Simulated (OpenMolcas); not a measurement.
## Cu³⁺: multiconfigurational calculation

- system: Cu³⁺, among 6 point charges of −1 e at 1.97 Å, trigonal antiprism (D3d), axial distortion 1.11, whose field is part of the energies.
- method: state-averaged CASSCF, active space 8 electrons in the shell 3d, basis ANO-RCC-VDZP, DKH2 scalar Hamiltonian, spin-orbit coupling by RASSI with atomic mean-field integrals (OpenMolcas)

**Key numbers**

- outcome: converged
- energy of the lowest spin-free term: −1655.75654 hartree
- energy of the lowest spin-orbit level: −1655.76069 hartree
- largest spread among components of a term: 0.0 cm⁻¹
- hardware: 1 thread of Intel Xeon (Sapphire Rapids), 192 GiB of memory available, shared host
- wall time: 8.3 s

**Notes**

Without dynamic correlation the splittings between terms come out too large, often by 20 to 50 %. To bear in mind: point charges lack covalency, field too small at true ligand charges.

**Input file**
```
&GATEWAY
Coord
1

Cu 0.0 0.0 0.0
Basis=ANO-RCC-VDZP
Group=XYZ
NoMove
AngMom=0.0 0.0 0.0
AMFI
XField
3 Angstrom 0
0.000000 1.718927 0.962388 -1.000000
1.488634 -0.859463 0.962388 -1.000000
1.488634 0.859463 -0.962388 -1.000000
&SEWARD
&RASSCF
FileOrb=start.orb
Symmetry=1
Spin=3
nActEl=8 0 0
Inactive=3 6
Ras2=5 0
CIRoot=10 10 1
SDav=10
CIMx=300
Iter=120 100
PrWF=0.3
OrbListing=Nothing
MaxOrb=0
>>> COPY $Project.JobIph JOB001
&RASSCF
FileOrb=start.orb
Symmetry=1
Spin=1
nActEl=8 0 0
Inactive=3 6
Ras2=5 0
CIRoot=15 15 1
SDav=15
CIMx=300
Iter=120 100
PrWF=0.3
OrbListing=Nothing
MaxOrb=0
>>> COPY $Project.JobIph JOB002
&RASSI
NrOfJobIphs=2 10 15
1 2 3 4 5 6 7 8 9 10
1 2 3 4 5 6 7 8 9 10 11 12 13 14 15
IphNames
JOB001
JOB002
EJob
SpinOrbit
DIPRint=1.0
SOCoupling=1000.0
Subsets=2
Property=9
'ANGMOM' 1 'ANGMOM' 2 'ANGMOM' 3 'MLTPL  1' 1 'MLTPL  1' 2 'MLTPL  1' 3
'AMFI' 1 'AMFI' 2 'AMFI' 3
SOProperty=3
'ANGMOM' 1 'ANGMOM' 2 'ANGMOM' 3
```

The file start.orb holds starting orbitals from an earlier step. A driver script formed the levels outside the program, from RASSI's spin-orbit matrix and the active-space energies, averaged over the components of each term or state.

Command:
```bash
OMP_NUM_THREADS=1 MOLCAS_MEM=1689 MOLCAS_PROJECT=a pymolcas a.inp > a.log  # once for each step of the input, in one work folder
```

**Output (extracts)**
```
--- SEWARD ---
Basis set label: CU.ANO-RCC...5S4P2D1F.

      Electronic valence basis set:
      ------------------
      Associated Effective Charge  29.000000 au
      Associated Actual Charge     29.000000 au
      Nuclear Model: Point charge

      Shell  nPrim  nBasis  Cartesian Spherical Contaminant
         s      21       5        X
         p      15       4        X
         d      10       2                 X
         f       6       1                 X
                  Relativistic Douglas-Kroll-Hess integrals:
                    - DKH order of Hamiltonian: 2
                    - DKH order of Properties : 0
                  Atomic mean-field integrals
--- RASSCF ---
Wave function specifications:
      -----------------------------

      Number of closed shell electrons          18
      Number of electrons in active shells       8
      Max number of holes in RAS1 space          0
      Max nr of electrons in RAS3 space          0
      Number of inactive orbitals                9
      Number of active orbitals                  5
      Number of secondary orbitals              20
      Spin quantum number                      1.0
      State symmetry                             1
Orbital specifications:
      -----------------------

      Symmetry species                           1   2
                                                ag  au
      Frozen orbitals                            0   0
      Inactive orbitals                          3   6
      Active orbitals                            5   0
      RAS1 orbitals                              0   0
      RAS2 orbitals                              5   0
      RAS3 orbitals                              0   0
      Secondary orbitals                         7  13
      Deleted orbitals                           0   0
      Number of basis functions                 15  19
      Number of CSFs                            10
      Number of root(s) required                10
      Iter CI   SX   CI       RASSCF       Energy    max ROT     max BLB   max BLB  Level Ln srch  Step   QN
          iter iter root      energy       change     param      element    value   shift minimum  type update
 Nr of preliminary CI iterations:   1
      Total energies have been shifted. Add                -1000.00 au
        1   1    6    0  -655.30374891    0.00E+00   1.47E-01*   8  15 1  7.48E-01*  0.00   0.00    SX    NO
        2   1    6    0  -655.60955436   -3.06E-01* -8.13E-02    6  12 2  4.86E-01*  0.00   0.00    SX    NO
        3   1    6    0  -655.65526913   -4.57E-02* -6.55E-02    4  10 2 -2.86E-01*  0.00   0.00    SX    NO
        4   1    6    0  -655.68220786   -2.69E-02* -5.14E-02    6  12 2  2.32E-01*  0.00   0.00    SX    NO
        5   1    6    0  -655.69348871   -1.13E-02* -2.09E-02    4  10 2 -1.84E-01*  0.00   0.55    LS   YES
        6   1    5    0  -655.71764969   -2.42E-02*  2.59E-03    7  14 1  1.69E-02*  0.00   1.11    QN   YES
        7   1    4    0  -655.71788176   -2.32E-04* -7.10E-05    6  12 2  1.17E-03*  0.00   0.97    QN   YES
        8   1    3    0  -655.71788220   -4.47E-07* -7.33E-06    6  12 2  9.81E-05   0.00   1.05    QN   YES
        9   1    3    0  -655.71788221   -3.90E-09  -1.30E-06    7  14 1  5.23E-06   0.00   1.09    QN   YES
      Convergence after  9 iterations
       10   1    3    0  -655.71788221   -3.80E-11  -1.30E-06    4  10 2 -4.38E-07   0.00   1.09    QN   YES
      Natural orbitals and occupation numbers for root  1
      sym 1:   1.975991   1.975991   2.000000   1.024009   1.024009
      Natural orbitals and occupation numbers for root  2
      sym 1:   1.499999   1.500001   2.000000   1.499999   1.500001
      Natural orbitals and occupation numbers for root  3
      sym 1:   1.212940   2.000000   1.212940   1.787060   1.787060
::    RASSCF root number  1 Total energy:  -1655.75653555
::    RASSCF root number  2 Total energy:  -1655.75161912
::    RASSCF root number  3 Total energy:  -1655.74845799
::    RASSCF root number  4 Total energy:  -1655.74845799
::    RASSCF root number  5 Total energy:  -1655.74427289
::    RASSCF root number  6 Total energy:  -1655.74427288
::    RASSCF root number  7 Total energy:  -1655.74324009
::    RASSCF root number  8 Total energy:  -1655.65448065
::    RASSCF root number  9 Total energy:  -1655.64374247
::    RASSCF root number 10 Total energy:  -1655.64374245
--- RASSCF ---
Wave function specifications:
      -----------------------------

      Number of closed shell electrons          18
      Number of electrons in active shells       8
      Max number of holes in RAS1 space          0
      Max nr of electrons in RAS3 space          0
      Number of inactive orbitals                9
      Number of active orbitals                  5
      Number of secondary orbitals              20
      Spin quantum number                      0.0
      State symmetry                             1
Orbital specifications:
      -----------------------

      Symmetry species                           1   2
                                                ag  au
      Frozen orbitals                            0   0
      Inactive orbitals                          3   6
      Active orbitals                            5   0
      RAS1 orbitals                              0   0
      RAS2 orbitals                              5   0
      RAS3 orbitals                              0   0
      Secondary orbitals                         7  13
      Deleted orbitals                           0   0
      Number of basis functions                 15  19
      Number of CSFs                            15
      Number of root(s) required                15
      Iter CI   SX   CI       RASSCF       Energy    max ROT     max BLB   max BLB  Level Ln srch  Step   QN
          iter iter root      energy       change     param      element    value   shift minimum  type update
 Nr of preliminary CI iterations:   1
      Total energies have been shifted. Add                -1000.00 au
        1   1    4    0  -655.62116208    0.00E+00  -3.24E-03    7  14 1 -1.25E-02*  0.00   0.00    SX    NO
        2   1    5    0  -655.62124008   -7.80E-05*  2.04E-03    6  10 2 -1.10E-02*  0.00   0.00    SX    NO
        3   1    5    0  -655.62125945   -1.94E-05* -1.83E-03    6  10 2  7.74E-03*  0.00   0.00    SX    NO
        4   1    5    0  -655.62127234   -1.29E-05* -1.53E-03    5  11 2 -6.77E-03*  0.00   0.00    SX    NO
        5   1    5    0  -655.62128163   -9.29E-06* -6.98E-04    6  10 2  5.69E-03*  0.00   0.54    LS   YES
        6   1    3    0  -655.62130479   -2.32E-05* -3.38E-06    7  14 1 -2.07E-05   0.00   1.00    QN   YES
        7   1    2    0  -655.62130479   -3.98E-10  -2.39E-07    6  10 2 -2.43E-06   0.00   1.05    QN   YES
      Convergence after  7 iterations
        8   1    2    0  -655.62130479   -4.09E-12  -2.39E-07    6  10 2 -2.55E-07   0.00   1.05    QN   YES
      Natural orbitals and occupation numbers for root  1
      sym 1:   1.778015   1.590604   1.974589   1.336000   1.320793
      Natural orbitals and occupation numbers for root  2
      sym 1:   1.326977   2.000000   1.673026   1.673019   1.326978
      Natural orbitals and occupation numbers for root  3
      sym 1:   1.377448   1.377448   1.597851   1.823626   1.823627
::    RASSCF root number  1 Total energy:  -1655.66857338
::    RASSCF root number  2 Total energy:  -1655.66857338
::    RASSCF root number  3 Total energy:  -1655.66735079
::    RASSCF root number  4 Total energy:  -1655.66198962
::    RASSCF root number  5 Total energy:  -1655.66198961
::    RASSCF root number  6 Total energy:  -1655.62747071
::    RASSCF root number  7 Total energy:  -1655.62747071
::    RASSCF root number  8 Total energy:  -1655.62226344
::    RASSCF root number  9 Total energy:  -1655.62179628
::    RASSCF root number 10 Total energy:  -1655.61592429
::    RASSCF root number 11 Total energy:  -1655.61592429
::    RASSCF root number 12 Total energy:  -1655.61130527
::    RASSCF root number 13 Total energy:  -1655.61130525
::    RASSCF root number 14 Total energy:  -1655.60960116
::    RASSCF root number 15 Total energy:  -1655.42803364
--- RASSI ---
SPIN-FREE ENERGIES:
  (Shifted by EMIN (a.u.) =      -1655.7565355492)

 SF State       Relative EMIN(au)   Rel lowest level(eV)    D:o, cm**(-1)      L_eff

     1             0.0000000000        0.0000000000              0.0000         3.0
     2             0.0049164266        0.1337827844           1079.0309         3.0
     3             0.0080775543        0.2198014509           1772.8183         3.0
     4             0.0080775559        0.2198014940           1772.8186         3.0
     5             0.0122626619        0.3336840302           2691.3432         3.0
     6             0.0122626661        0.3336841445           2691.3441         3.0
     7             0.0132954629        0.3617879765           2918.0168         3.0
    11             0.0879621645        2.3935724335          19305.4636         2.1
    12             0.0879621710        2.3935726092          19305.4650         2.1
    13             0.0891847618        2.4268410008          19573.7927         2.0
    14             0.0945459338        2.5727259237          20750.4340         2.0
    15             0.0945459366        2.5727259981          20750.4346         2.0
     8             0.1020548985        2.7770552611          22398.4612         1.0
     9             0.1127930839        3.0692561711          24755.2205         1.0
    10             0.1127931034        3.0692567030          24755.2248         1.0
    16             0.1290648408        3.5120332327          28326.4583         4.0
    17             0.1290648416        3.5120332544          28326.4585         4.0
    18             0.1342721102        3.6537302515          29469.3219         4.0
    19             0.1347392696        3.6664423062          29571.8515         4.0
    20             0.1406112583        3.8262272602          30860.6041         4.0
    21             0.1406112611        3.8262273369          30860.6047         4.0
    22             0.1452302815        3.9519172847          31874.3625         4.0
    23             0.1452302972        3.9519177113          31874.3659         4.0
    24             0.1469343893        3.9982884213          32248.3709         4.0
    25             0.3285019106        8.9389923729          72097.8357         0.0
     Dipole printing threshold changed to   1.00000000E+00
Eigenvalues of complex Hamiltonian:
   -----------------------------------
  (Shifted by EMIN (a.u.) =      -1655.7565355492)

 SO State       Relative EMIN(au)   Rel lowest level(eV)    D:o, cm**(-1)     J-value

     1            -0.0041498745        0.0000000000              0.0000         2.3
     2            -0.0041498740        0.0000000137              0.0001         2.3
     3            -0.0030554326        0.0297812810            240.2022         3.3
     4             0.0016345005        0.1574008627           1269.5236         2.7
     5             0.0020211913        0.1679232564           1354.3924         3.3
     6             0.0020211956        0.1679233742           1354.3934         3.3
     7             0.0038866961        0.2186862288           1763.8234         3.5
     8             0.0038867020        0.2186863888           1763.8247         3.5
     9             0.0060115635        0.2765068160           2230.1779         3.3
    10             0.0087056085        0.3498155143           2821.4524         2.1
    11             0.0087560586        0.3511883323           2832.5249         1.8
    12             0.0092205027        0.3638264992           2934.4586         2.4
    13             0.0092205054        0.3638265734           2934.4592         2.4
    14             0.0124206769        0.4509076762           3636.8157         2.6
    15             0.0124206816        0.4509078030           3636.8167         2.6
    16             0.0125616986        0.4547450700           3667.7663         2.8
    17             0.0169442553        0.5740005143           4629.6264         1.9
    18             0.0169442589        0.5740006114           4629.6272         1.9
    19             0.0189103661        0.6275011159           5061.1378         1.9
    20             0.0190963071        0.6325608278           5101.9471         1.7
    21             0.0190963130        0.6325609891           5101.9485         1.7
    22             0.0865495183        2.4680562103          19906.2158         1.8
    23             0.0865495245        2.4680563799          19906.2172         1.8
    24             0.0873154189        2.4888974290          20074.3116         2.0
    25             0.0927138204        2.6357954171          21259.1237         1.1
    26             0.0927138234        2.6357954983          21259.1244         1.1
    27             0.1034228022        2.9272016551          23609.4736         1.4
    28             0.1034228038        2.9272016987          23609.4739         1.4
    29             0.1035299401        2.9301170264          23632.9876         1.8
    30             0.1127863815        3.1819976282          25664.5417         1.0
    31             0.1127863819        3.1819976399          25664.5418         1.0
    32             0.1136788504        3.2062829455          25860.4160         1.2
    33             0.1136788691        3.2062834527          25860.4201         1.2
    34             0.1149565243        3.2410502228          26140.8330         1.0
    35             0.1154450660        3.2543441199          26248.0555         0.7
    36             0.1292296284        3.6294411727          29273.4172         1.6
    37             0.1292296293        3.6294411948          29273.4174         1.6
    38             0.1344165182        3.7705836343          30411.8080         2.9
    39             0.1348802270        3.7832017940          30513.5803         2.9
    40             0.1407528316        3.9430035034          31802.4680         3.5
    41             0.1407528344        3.9430035797          31802.4686         3.5
Weights of the five most important spin-orbit-free states for each spin-orbit state.

 SO State  Total energy (au)           Spin-free states, spin, and weights
 -------------------------------------------------------------------------------------------------------
    1        -0.004150       1 1.0  0.7003    2 1.0  0.2433    4 1.0  0.0437    5 1.0  0.0051    7 1.0  0.0050
    2        -0.004150       1 1.0  0.7003    2 1.0  0.2433    3 1.0  0.0437    6 1.0  0.0051    7 1.0  0.0050
    3        -0.003055       1 1.0  0.7624    4 1.0  0.1123    3 1.0  0.1123    7 1.0  0.0073    5 1.0  0.0023
    4         0.001635       2 1.0  0.5659    3 1.0  0.1134    4 1.0  0.1134    6 1.0  0.1032    5 1.0  0.1032
    5         0.002021       3 1.0  0.4384    2 1.0  0.2897    7 1.0  0.0811    6 1.0  0.0686    5 1.0  0.0501
    6         0.002021       4 1.0  0.4384    2 1.0  0.2897    7 1.0  0.0811    5 1.0  0.0687    6 1.0  0.0501
    7         0.003887       4 1.0  0.2890    5 1.0  0.2878    3 1.0  0.2595    7 1.0  0.1150    2 1.0  0.0356
    8         0.003887       3 1.0  0.2890    6 1.0  0.2878    4 1.0  0.2595    7 1.0  0.1150    2 1.0  0.0356
    9         0.006012       6 1.0  0.3372    5 1.0  0.3372    7 1.0  0.3087    4 1.0  0.0056    3 1.0  0.0056
   10         0.008706       3 1.0  0.2949    4 1.0  0.2949    1 1.0  0.2192    7 1.0  0.1698    6 1.0  0.0100
   11         0.008756       2 1.0  0.3923    3 1.0  0.2674    4 1.0  0.2674    5 1.0  0.0364    6 1.0  0.0364
   12         0.009221       2 1.0  0.3123    1 1.0  0.2354    4 1.0  0.1929    5 1.0  0.1676    6 1.0  0.0884
```

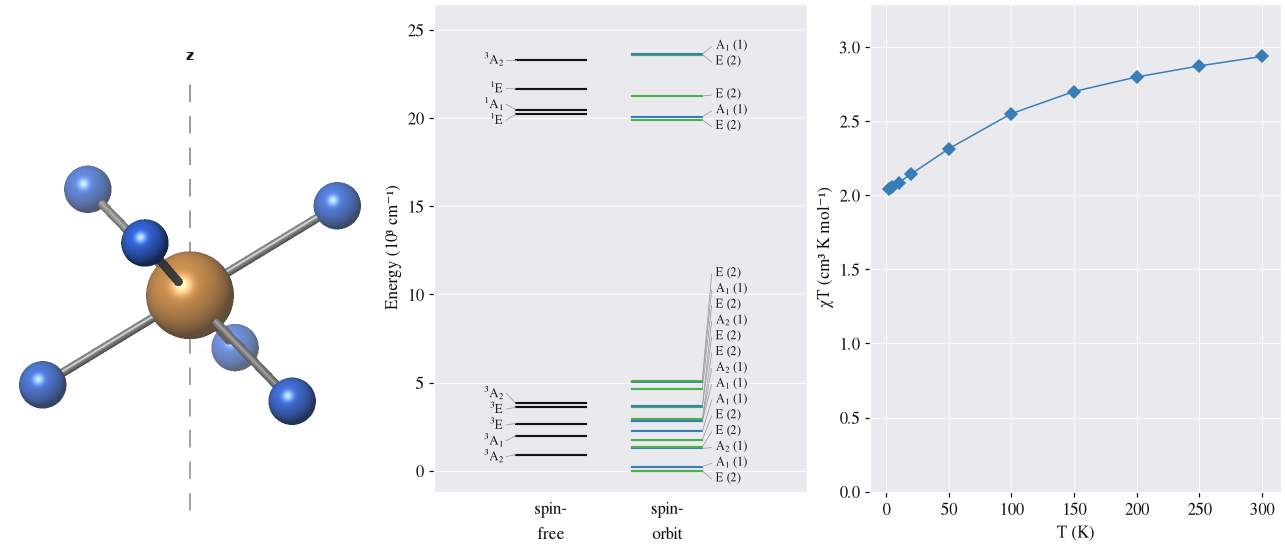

**Figure 1.** Cu³⁺ (3d⁸) among 6 point charges of −1 e at 1.97 Å, arranged as: trigonal antiprism (D3d), axial distortion 1.11, with its levels and susceptibility. Labels give the representation in O, Td, D4 or D3 as the site allows (double group for half-integer spin) where it could be assigned and, in brackets, the degeneracy; spin-free states, where drawn, share the zero of the spin-orbit levels. Powder susceptibility by Van Vleck's formula. The ground level is E, doubly degenerate, 100 % from states of spin multiplicity 3. Its principal g values are 0.00, 0.00 and 8.05, easy-axis. The next level lies at 240 cm⁻¹ (A₁). The lowest spin-free state is ³A₂, from the free-ion F term; of the same spin there follow at 1,080 cm⁻¹ (³A₁), 1,770 cm⁻¹ (³E) and 2,690 cm⁻¹ (³E) above it. χT is 2.04 cm³ K mol⁻¹ at 2 K and 2.94 at 300 K, an effective moment of 4.85 μB.
